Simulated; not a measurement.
## Molecular dynamics, with input and output: GdZnSi (part 1 of 6)

GdZnSi (disordered cell, 18 atoms in the cell), computed with DFT PBE, scalar-relativistic, plane waves, PAW, spin-polarised.

The structure derives from a Materials Project entry. It belongs to a series of runs on one base structure; here: melt, thermostat set to 2400 K. Figures and captions count atoms from 1; the log counts them from 0 in places.

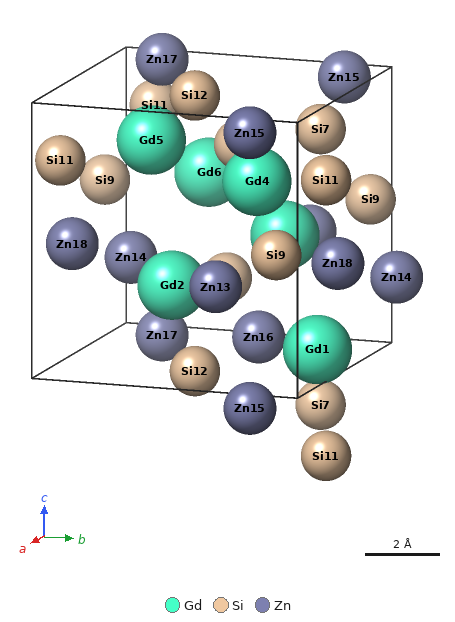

Fig. 1: The structure as given in the input (spheres-only view of the cell of the calculation, seen slightly off an axis; bonded neighbours outside the cell are drawn too; atoms are numbered from 1 in the order of the input). An atom can appear more than once, as a periodic image.

## Input
```yaml
crystal:
  lattice:
    - [7.6309384559, 0.0, 0.0]
    - [0.0, 7.6309384559, 0.0]
    - [0.0, 0.0, 7.6309384559]
  atoms:
    - { symbol: Gd, position: [0.6518122284, 0.9514498173, 0.1029279694], spin: 7.75 }
    - { symbol: Gd, position: [0.6462114756, 0.401996952, 0.2957062245], spin: 7.75 }
    - { symbol: Gd, position: [0.3659869643, 0.7275641171, 0.4437425383], spin: 7.75 }
    - { symbol: Gd, position: [0.7120725755, 0.7445900701, 0.7104236302], spin: 7.75 }
    - { symbol: Gd, position: [0.6607369499, 0.3292868911, 0.8197305005], spin: 7.75 }
    - { symbol: Gd, position: [0.0925890052, 0.3441619946, 0.5894476841], spin: 7.75 }
    - { symbol: Si, position: [0.3459478825, 0.8547188577, 0.8338201175] }
    - { symbol: Si, position: [0.1841579523, 0.4439598117, 0.2328121253] }
    - { symbol: Si, position: [0.0830125945, 0.9494368277, 0.5325158922] }
    - { symbol: Si, position: [0.3687457337, 0.5561001474, 0.7611180504] }
    - { symbol: Si, position: [0.9166008926, 0.0779475557, 0.779770802] }
    - { symbol: Si, position: [0.8773054636, 0.570180198, 0.0427351107] }
    - { symbol: Zn, position: [0.9483648757, 0.6738006118, 0.3707669792] }
    - { symbol: Zn, position: [0.3252753268, 0.1337189398, 0.3123154529] }
    - { symbol: Zn, position: [1.0435728248, 0.8365857013, 0.9603586823] }
    - { symbol: Zn, position: [0.4098184015, 0.6440611503, 0.0772649397] }
    - { symbol: Zn, position: [0.1625279783, 0.1927941116, 1.0022952018] }
    - { symbol: Zn, position: [0.7811026172, 0.0744848099, 0.4501139696] }
basis:
  ecutwfc: 420
kpoints:
  mp_grid: { grid: [1, 1, 1] }
hamiltonian:
  xc: pbe
scf:
  occupations: { method: gaussian, width: 0.1 }
  lower_state_search: "off"
  convergence: { dr2_threshold: 1.0e-06 }
output:
  forces: true
  stress: true
  eigenvalues: true
  populations: true
magnetization:
  spin_polarized: true
md:
  timestep: 3.0
  n_steps: 240
  ensemble: nvt_langevin
  friction: 0.04
  temperature: 2400
  initial_velocities: maxwell_boltzmann
  seed: 479913
```

Run as:
```bash
dft run input.yaml --threads 8 --pin off --max-ram 14336MiB --backend cpu --events-out ev --progress --plain --runs-dir out
```

## Log
```
Warning: md: disabling space-group detection — thermal motion breaks the input geometry's symmetry, so no spatial operation reduces the k-mesh or symmetrises the density; time reversal is kept, so that k and −k are solved as one point where they differ and the mesh holds both, and exact exchange and, on two spinor components, a DFT+U term hold to it where the run has them: on two components no moment then forms, and a state that bears one, which a typed moment (crystal.atoms[].spin; refused beside efield: under a hybrid functional) reaches, can lie lower, under hf by electronvolts; crystal.symmetry.detect: false (a key that needs symmetry detection or time reversal refuses this as the deck is read) with time_reversal: false beside it drops time reversal too
Warning: scf.convergence.dr2_threshold = 1e-6 eV is looser than this run's default, which is 1e-7 eV or tighter. The error in the forces grows as the threshold's square root, so leave the key out unless less accurate forces are enough
Warning: output.stress: scf.convergence.dr2_threshold = 1e-6 eV is looser than the 1.8e-9 eV advised for a printed stress (1e-10 eV for each atom of the cell: 18). What an SCF threshold leaves in a stress goes as its square root, and in the free energy as the threshold itself, and one threshold admits the most on a small cell: of the crystals measured, under no hybrid functional and no lock of the moments, on runs that ended without the residual-converged pass, on stresses that held no estimate of that error, the worst erred by over 100 MPa in a component at 1e-7 eV an atom and by under 5 at 1e-10. Set scf.convergence.dr2_threshold to 1.8e-9 eV or tighter. The threshold is an SCF's pass mark: one that does not reach it within its budget of iterations ends unconverged, or closes short of it on a stop that the run arms, and scf.convergence.dr2_threshold's page says what that costs each kind of run
Gd: projections on atomic orbitals take those of the free atom [Kr 4d10] 4f7 5s2 5p6 5d1 6s2, of charge +0.00 (hamiltonian.pseudopotentials.projection_atoms); the dataset's partial waves leave at most 2.5e-4 of an orbital's norm unspanned inside its sphere
Engine: dft, aarch64-unknown-linux-gnu
Pseudopotentials: kind: paw
Pseudopotential: Gd, paw, valence charge 18, recommended cutoff 420 eV (normal), Gd.paw
Pseudopotential: Si, paw, valence charge 4, recommended cutoff 420 eV (normal), Si.paw
Pseudopotential: Zn, paw, valence charge 12, recommended cutoff 420 eV (normal), Zn.paw
Functional definition: PBE
  parameter kappa = 0.804
  parameter beta = 0.06672455060314922
  exchange = pbe_x(kappa = kappa, mu = beta*pi^2/3)
  correlation = pbe_c(beta = beta)
Crystal: 18 atoms, lattice volume = 444.359 Å³
Basis set: ecut = 420 eV, 8709 PW (Γ), exchange–correlation on 108×108×108 points (8 copies of the dense FFT grid, shifted against one another)
Bands: 151, of which v1, the nominal top of the filled ones, is band 102 counted from 1 (101 counted from 0)
Symmetry: 1 space group operations
k-points: 1
Non-local potential: Gd, projectors of the file, l = 0: 3, l = 1: 2, l = 2: 2, l = 3: 3
Non-local potential: Si, projectors of the file, l = 0: 2, l = 1: 2, l = 2: 2
Non-local potential: Zn, projectors of the file, l = 0: 2, l = 1: 2, l = 2: 3, l = 3: 1
PAW form: soft (Blöchl's): semilocal exchange-correlation on the pseudo side does not see the compensation charge
PAW one-centre angular grid: Gd, 590 points (default); XC on 64 Gauss nodes
PAW one-centre angular grid: Si, 110 points (default); XC on 64 Gauss nodes
PAW one-centre angular grid: Zn, 590 points (default); XC on 64 Gauss nodes
Initial density: superposition of atomic densities (chi_scale 0.1, normalization cell, long waves kept (reshape's long-wave potential 0.07 eV rms))
Starting moments: Σ|m| = 46.5 μB on 6 of 18 sites
Initial wavefunctions: pseudopotential atomic-orbital guess
Functional: x = pbe(κ = 0.804, μ = 0.2195149727645171), c = pbe(β = 0.06672455060314922)
SCF iter   1: F=—  HF=-79720.729863 eV  |F-HF|=—  |Δ(HF+E_count)|=         —  Δρ=1.56e-1 (↑1.47e-1 ↓1.56e-1)  dr2=1.01e2  dr2_m=8.25e1  M=44.047 μB ∫|m|=44.922 μB  β_m=0.13  ethr=3.10e-3  ⟨swp⟩=6.5  Hψ=1242  notcnv=0
Mixer restart at iter 1: flushing history
preconditioner: auto → Kerker (q_TF=auto, 2.396 Å⁻¹)  [metal: Δε(μ)=0.040 eV  Ē_g=8.322 eV  σ=0.100 eV  W_gap=0.21  n_scr=92 (ndim 8)  ℏωp=24.4 eV  f_vac=0.000  D(μ)=32.82/eV (n_scr^D=364)]
spin=Collinear: Kerker preconditioning applied to the charge; magnetization (m = ρ↑ − ρ↓) channel mixes plain (no charge-response kernel on spin).
SCF iter   2: F=—  HF=-79720.703542 eV  |F-HF|=—  |Δ(HF+E_count)|=   2.63e-2  Δρ=1.39e-1 (↑1.25e-1 ↓1.39e-1)  dr2=4.51e1  dr2_m=6.64e1  M=44.051 μB ∫|m|=45.094 μB  β_m=0.04  ethr=3.10e-3  ⟨swp⟩=3.5  Hψ=595  notcnv=0  defer=42
Mixer restart at iter 2: flushing history
preconditioner: auto → Resta (q_TF=auto, 2.396 Å⁻¹)  ε∞=8.9  [insulator: Δε(μ)=0.109 eV  Ē_g=8.700 eV  σ=0.100 eV  W_gap=0.53  n_scr=92 (ndim 8)  ℏωp=24.4 eV  f_vac=0.000  D(μ)=29.79/eV (n_scr^D=304)  ε∞_Penn≈8.9]
spin=Collinear: Resta preconditioning applied to the charge; magnetization (m = ρ↑ − ρ↓) channel mixes plain (no charge-response kernel on spin).
SCF iter   3: F=—  HF=-79720.426046 eV  |F-HF|=—  |Δ(HF+E_count)|=   2.77e-1  Δρ=1.42e-1 (↑1.21e-1 ↓1.42e-1)  dr2=3.43e1  dr2_m=6.71e1  M=44.551 μB ∫|m|=45.755 μB  β_m=0.09  ethr=3.10e-3  ⟨swp⟩=2.5  Hψ=384  notcnv=0  defer=37
Mixer restart at iter 3: flushing history
SCF iter   4: F=—  HF=-79720.026873 eV  |F-HF|=—  |Δ(HF+E_count)|=   3.99e-1  Δρ=1.33e-1 (↑1.11e-1 ↓1.33e-1)  dr2=3.08e1  dr2_m=5.83e1  M=44.691 μB ∫|m|=45.903 μB  β_m=0.18  ethr=3.10e-3  ⟨swp⟩=1.5  Hψ=294  notcnv=0  defer=37
Mixer restart at iter 4: flushing history
SCF iter   5: F=—  HF=-79718.992743 eV  |F-HF|=—  |Δ(HF+E_count)|=    1.03e0  Δρ=1.13e-1 (↑9.19e-2 ↓1.13e-1)  dr2=2.57e1  dr2_m=4.09e1  M=44.449 μB ∫|m|=45.671 μB  β_m=0.55  ethr=3.10e-3  ⟨swp⟩=1.5  Hψ=335  notcnv=0  defer=37
Mixer restart at iter 5: flushing history
SCF iter   6: F=—  HF=-79714.928892 eV  |F-HF|=—  |Δ(HF+E_count)|=    4.06e0  Δρ=6.04e-2 (↑4.42e-2 ↓6.04e-2)  dr2=1.62e1  dr2_m=1.02e1  M=44.011 μB ∫|m|=45.091 μB  β_m=0.11  ethr=3.10e-3  ⟨swp⟩=2.0  Hψ=574  notcnv=0  defer=37
Mixer restart at iter 6: flushing history
SCF iter   7: F=—  HF=-79716.943219 eV  |F-HF|=—  |Δ(HF+E_count)|=    2.01e0  Δρ=5.33e-2 (↑4.00e-2 ↓5.33e-2)  dr2=1.17e1  dr2_m=8.18e0  M=44.002 μB ∫|m|=45.038 μB  β_m=0.91  ethr=3.10e-3  ⟨swp⟩=1.5  Hψ=333  notcnv=0  defer=37
Mixer restart at iter 7: flushing history
SCF iter   8: F=—  HF=-79716.023759 eV  |F-HF|=—  |Δ(HF+E_count)|=   9.19e-1  Δρ=1.80e-2 (↑9.50e-3 ↓1.80e-2)  dr2=6.18e0  dr2_m=3.49e-1  M=43.999 μB ∫|m|=44.846 μB  β_m=0.30  ethr=3.10e-3  ⟨swp⟩=2.5  Hψ=568  notcnv=0  defer=39
SCF iter   9: F=—  HF=-79724.001898 eV  |F-HF|=—  |Δ(HF+E_count)|=    7.98e0  Δρ=2.72e-1 (↑1.43e-2 ↓2.72e-1)  dr2=4.62e2  dr2_m=7.23e1  M=36.743 μB ∫|m|=37.646 μB  β_m=0.02  ethr=3.03e-3  ⟨swp⟩=3.5  Hψ=524  notcnv=0  defer=42
Mixer restart at iter 9: flushing history
SCF iter  10: F=—  HF=-79721.132419 eV  |F-HF|=—  |Δ(HF+E_count)|=    2.87e0  Δρ=7.44e-2 (↑8.53e-3 ↓7.44e-2)  dr2=3.72e1  dr2_m=5.29e0  M=42.286 μB ∫|m|=43.051 μB  β_m=0.30  ethr=3.03e-3  ⟨swp⟩=3.5  Hψ=534  notcnv=0  defer=42
SCF iter  11: F=—  HF=-79737.809063 eV  |F-HF|=—  |Δ(HF+E_count)|=    1.67e1  Δρ=2.89e-1 (↑2.89e-1 ↓1.75e-1)  dr2=8.32e2  dr2_m=9.65e1  M=30.002 μB ∫|m|=30.914 μB  β_m=0.30  ethr=3.03e-3  ⟨swp⟩=7.0  Hψ=645  notcnv=0  defer=45
SCF iter  12: F=—  HF=-79723.698065 eV  |F-HF|=—  |Δ(HF+E_count)|=    1.41e1  Δρ=7.87e-2 (↑5.67e-2 ↓7.87e-2)  dr2=3.96e0  dr2_m=1.84e1  M=43.990 μB ∫|m|=44.770 μB  β_m=1.00  ethr=3.03e-3  ⟨swp⟩=4.0  Hψ=815  notcnv=0  defer=41
SCF iter  13: F=—  HF=-79720.721978 eV  |F-HF|=—  |Δ(HF+E_count)|=    2.98e0  Δρ=1.28e-2 (↑7.57e-3 ↓1.28e-2)  dr2=1.97e0  dr2_m=5.45e-2  M=43.999 μB ∫|m|=44.909 μB  β_m=0.30  ethr=1.94e-3  ⟨swp⟩=3.0  Hψ=766  notcnv=0  defer=45
SCF iter  14: F=—  HF=-79733.574069 eV  |F-HF|=—  |Δ(HF+E_count)|=    1.29e1  Δρ=2.95e-1 (↑1.95e-2 ↓2.95e-1)  dr2=5.24e2  dr2_m=8.24e1  M=34.072 μB ∫|m|=34.829 μB  β_m=0.30  ethr=9.64e-4  ⟨swp⟩=4.5  Hψ=801  notcnv=0  defer=45
SCF iter  15: F=—  HF=-79723.755191 eV  |F-HF|=—  |Δ(HF+E_count)|=    9.82e0  Δρ=7.38e-2 (↑5.43e-2 ↓7.38e-2)  dr2=4.49e0  dr2_m=1.63e1  M=43.558 μB ∫|m|=44.141 μB  β_m=0.30  ethr=9.64e-4  ⟨swp⟩=4.5  Hψ=735  notcnv=0  defer=41
SCF iter  16: F=—  HF=-79724.572869 eV  |F-HF|=—  |Δ(HF+E_count)|=   8.18e-1  Δρ=5.96e-2 (↑4.05e-2 ↓5.96e-2)  dr2=1.08e1  dr2_m=8.88e0  M=42.804 μB ∫|m|=43.363 μB  β_m=0.30  ethr=9.64e-4  ⟨swp⟩=2.5  Hψ=545  notcnv=0  defer=45
Mixer restart at iter 16: flushing history
spin-set hold released at iteration 16 (site moments' squared step at or under half its running peak, from the soft ceiling on): the magnetisation degrees of freedom join the quasi-Newton model from the next iteration; the mixer history was flushed
SCF iter  17: F=—  HF=-79725.903603 eV  |F-HF|=—  |Δ(HF+E_count)|=    1.33e0  Δρ=3.12e-2 (↑3.12e-2 ↓2.53e-2)  dr2=9.28e0  dr2_m=1.81e0  M=43.431 μB ∫|m|=43.941 μB  β_m=0.31  ethr=9.64e-4  ⟨swp⟩=5.0  Hψ=836  notcnv=0  defer=41
SCF iter  18: F=—  HF=-79725.626619 eV  |F-HF|=—  |Δ(HF+E_count)|=   2.77e-1  Δρ=3.82e-2 (↑1.78e-2 ↓3.82e-2)  dr2=2.84e0  dr2_m=3.11e0  M=43.967 μB ∫|m|=44.674 μB  β_m=0.42  ethr=9.64e-4  ⟨swp⟩=5.5  Hψ=834  notcnv=0  defer=44
SCF iter  19: F=—  HF=-79727.711917 eV  |F-HF|=—  |Δ(HF+E_count)|=    2.09e0  Δρ=2.44e-1 (↑1.80e-2 ↓2.44e-1)  dr2=3.75e2  dr2_m=5.89e1  M=37.413 μB ∫|m|=38.164 μB  β_m=0.11  ethr=9.64e-4  ⟨swp⟩=5.0  Hψ=834  notcnv=0  defer=45  recentre
SCF iter  20: F=—  HF=-79725.738439 eV  |F-HF|=—  |Δ(HF+E_count)|=    1.97e0  Δρ=3.48e-2 (↑1.37e-2 ↓3.48e-2)  dr2=6.19e0  dr2_m=1.86e0  M=43.703 μB ∫|m|=44.319 μB  β_m=0.16  ethr=9.64e-4  ⟨swp⟩=5.5  Hψ=723  notcnv=0  defer=41
SCF iter  21: F=—  HF=-79726.219413 eV  |F-HF|=—  |Δ(HF+E_count)|=   4.81e-1  Δρ=2.77e-2 (↑3.78e-3 ↓2.77e-2)  dr2=4.97e0  dr2_m=7.57e-1  M=43.952 μB ∫|m|=44.641 μB  β_m=0.23  ethr=9.64e-4  ⟨swp⟩=4.0  Hψ=525  notcnv=0  defer=46
SCF iter  22: F=—  HF=-79726.185720 eV  |F-HF|=—  |Δ(HF+E_count)|=   3.37e-2  Δρ=2.37e-2 (↑3.24e-3 ↓2.37e-2)  dr2=3.76e0  dr2_m=4.75e-1  M=43.999 μB ∫|m|=44.818 μB  β_m=0.22  ethr=9.64e-4  ⟨swp⟩=3.0  Hψ=433  notcnv=0  defer=46
SCF iter  23: F=—  HF=-79726.157511 eV  |F-HF|=—  |Δ(HF+E_count)|=   2.82e-2  Δρ=2.26e-2 (↑3.55e-3 ↓2.26e-2)  dr2=3.77e0  dr2_m=4.09e-1  M=43.999 μB ∫|m|=44.806 μB  β_m=0.28  ethr=9.64e-4  ⟨swp⟩=3.5  Hψ=477  notcnv=0  defer=41
SCF iter  24: F=—  HF=-79725.862723 eV  |F-HF|=—  |Δ(HF+E_count)|=   2.95e-1  Δρ=2.22e-2 (↑2.02e-3 ↓2.22e-2)  dr2=3.10e0  dr2_m=5.25e-1  M=43.990 μB ∫|m|=44.720 μB  β_m=0.31  ethr=9.64e-4  ⟨swp⟩=3.0  Hψ=560  notcnv=0  defer=46
SCF iter  25: F=—  HF=-79725.792359 eV  |F-HF|=—  |Δ(HF+E_count)|=   7.04e-2  Δρ=2.03e-2 (↑1.46e-3 ↓2.03e-2)  dr2=2.46e0  dr2_m=4.38e-1  M=43.999 μB ∫|m|=44.805 μB  β_m=0.46  ethr=9.64e-4  ⟨swp⟩=2.5  Hψ=300  notcnv=0  defer=46
SCF iter  26: F=—  HF=-79725.726768 eV  |F-HF|=—  |Δ(HF+E_count)|=   6.56e-2  Δρ=1.84e-2 (↑9.62e-4 ↓1.84e-2)  dr2=2.08e0  dr2_m=3.40e-1  M=43.998 μB ∫|m|=44.794 μB  β_m=0.07  ethr=9.64e-4  ⟨swp⟩=2.5  Hψ=350  notcnv=0  defer=46
SCF iter  27: F=—  HF=-79725.535641 eV  |F-HF|=—  |Δ(HF+E_count)|=   1.91e-1  Δρ=1.66e-2 (↑1.49e-3 ↓1.66e-2)  dr2=1.45e0  dr2_m=3.21e-1  M=43.998 μB ∫|m|=44.797 μB  β_m=0.13  ethr=9.64e-4  ⟨swp⟩=4.0  Hψ=520  notcnv=0  defer=41
SCF iter  28: F=—  HF=-79725.323511 eV  |F-HF|=—  |Δ(HF+E_count)|=   2.12e-1  Δρ=1.17e-2 (↑2.95e-3 ↓1.17e-2)  dr2=5.17e-1  dr2_m=2.07e-1  M=43.999 μB ∫|m|=44.832 μB  β_m=0.36  ethr=7.09e-4  ⟨swp⟩=4.0  Hψ=750  notcnv=0  defer=42
SCF iter  29: F=—  HF=-79725.257455 eV  |F-HF|=—  |Δ(HF+E_count)|=   6.61e-2  Δρ=4.23e-3 (↑1.13e-3 ↓4.23e-3)  dr2=1.53e-1  dr2_m=1.56e-2  M=43.996 μB ∫|m|=44.791 μB  β_m=0.35  ethr=2.53e-4  ⟨swp⟩=3.5  Hψ=608  notcnv=0  defer=42
SCF iter  30: F=—  HF=-79725.245296 eV  |F-HF|=—  |Δ(HF+E_count)|=   1.22e-2  Δρ=2.11e-3 (↑4.78e-4 ↓2.11e-3)  dr2=1.90e-2  dr2_m=5.79e-3  M=43.998 μB ∫|m|=44.825 μB  β_m=0.44  ethr=7.49e-5  ⟨swp⟩=2.5  Hψ=407  notcnv=0  defer=42
SCF iter  31: F=—  HF=-79725.243469 eV  |F-HF|=—  |Δ(HF+E_count)|=   1.83e-3  Δρ=1.14e-3 (↑2.41e-4 ↓1.14e-3)  dr2=9.55e-3  dr2_m=1.44e-3  M=43.998 μB ∫|m|=44.815 μB  β_m=0.53  ethr=9.31e-6  ⟨swp⟩=2.0  Hψ=490  notcnv=0  defer=42
SCF iter  32: F=—  HF=-79725.243412 eV  |F-HF|=—  |Δ(HF+E_count)|=   5.63e-5  Δρ=3.08e-4 (↑1.46e-4 ↓3.08e-4)  dr2=9.16e-4  dr2_m=8.61e-5  M=43.998 μB ∫|m|=44.819 μB  β_m=0.48  ethr=4.68e-6  ⟨swp⟩=2.0  Hψ=446  notcnv=0  defer=42
SCF iter  33: F=—  HF=-79725.243347 eV  |F-HF|=—  |Δ(HF+E_count)|=   6.51e-5  Δρ=1.73e-4 (↑6.79e-5 ↓1.73e-4)  dr2=1.77e-4  dr2_m=4.35e-5  M=43.998 μB ∫|m|=44.816 μB  β_m=0.54  ethr=4.49e-7  ⟨swp⟩=1.5  Hψ=340  notcnv=0  defer=42
SCF iter  34: F=—  HF=-79725.243357 eV  |F-HF|=—  |Δ(HF+E_count)|=   1.02e-5  Δρ=1.34e-4 (↑5.23e-5 ↓1.34e-4)  dr2=1.96e-4  dr2_m=1.31e-5  M=43.998 μB ∫|m|=44.818 μB  β_m=0.46  ethr=8.69e-8  ⟨swp⟩=2.0  Hψ=459  notcnv=0  defer=42
SCF iter  35: F=—  HF=-79725.243351 eV  |F-HF|=—  |Δ(HF+E_count)|=   6.42e-6  Δρ=9.39e-5 (↑3.30e-5 ↓9.39e-5)  dr2=8.13e-5  dr2_m=6.98e-6  M=43.998 μB ∫|m|=44.816 μB  β_m=0.41  ethr=8.69e-8  ⟨swp⟩=2.0  Hψ=348  notcnv=0  defer=42
SCF iter  36: F=—  HF=-79725.243351 eV  |F-HF|=—  |Δ(HF+E_count)|=   2.60e-8  Δρ=6.20e-5 (↑1.61e-5 ↓6.20e-5)  dr2=3.61e-5  dr2_m=3.01e-6  M=43.998 μB ∫|m|=44.817 μB  β_m=0.32  ethr=3.99e-8  ⟨swp⟩=2.0  Hψ=323  notcnv=0  defer=42
SCF iter  37: F=—  HF=-79725.243348 eV  |F-HF|=—  |Δ(HF+E_count)|=   3.28e-6  Δρ=2.70e-5 (↑9.65e-6 ↓2.70e-5)  dr2=5.91e-6  dr2_m=7.83e-7  M=43.998 μB ∫|m|=44.817 μB  β_m=0.32  ethr=1.77e-8  ⟨swp⟩=2.0  Hψ=311  notcnv=0  defer=42
SCF iter  38: F=—  HF=-79725.243348 eV  |F-HF|=—  |Δ(HF+E_count)|=   6.78e-7  Δρ=9.15e-6 (↑5.38e-6 ↓9.15e-6)  dr2=1.14e-6  dr2_m=7.18e-8  M=43.998 μB ∫|m|=44.817 μB  β_m=0.54  ethr=2.90e-9  ⟨swp⟩=2.0  Hψ=456  notcnv=0  defer=42
SCF iter  39: F=-79725.243349 eV  HF=-79725.243349 eV  |F-HF|=1.51e-7  |Δ(HF+E_count)|=   3.02e-7  Δρ=6.26e-6 (↑4.13e-6 ↓6.26e-6)  dr2=6.69e-7  dr2_m=2.42e-8  M=43.998 μB ∫|m|=44.817 μB  ethr=4.90e-10  ⟨swp⟩=13.0  Hψ=1472  notcnv=0
SCF 1 converged in 39 iterations: F = -79725.243349 eV  dr2 = 6.69e-7
  greatest PAW one-centre occupation: 0.999 electrons in one spin orbital (limit 2), on the Gd atom at site 0 (counted from 0), in its partial waves of l = 0
md step     0: t =     0.00 fs  T =  2266.7 K  F+E_penalty+E_count = -79725.24334854 eV  E_kin = 5.273808 eV  P_inst = -0.9946 GPa  (39 SCF iters)
Initial density: handed on by an earlier stage of this run
Starting moments: Σ|m| = 46.5 μB on 6 of 18 sites; this step starts from the density that it was given
Initial wavefunctions: those handed on with the density
iter 1 solved again at ethr=2.73e-5 eV; its pass at ethr=3.10e-3 eV (dr2=5.57e-2 eV) is discarded
```

The PBE dynamics run behind this (18 atoms in its input) took 13 min of wall time on 8 threads of Arm Neoverse V1, with a peak memory of 0.88 GiB. The host was shared, and the program was a development build.
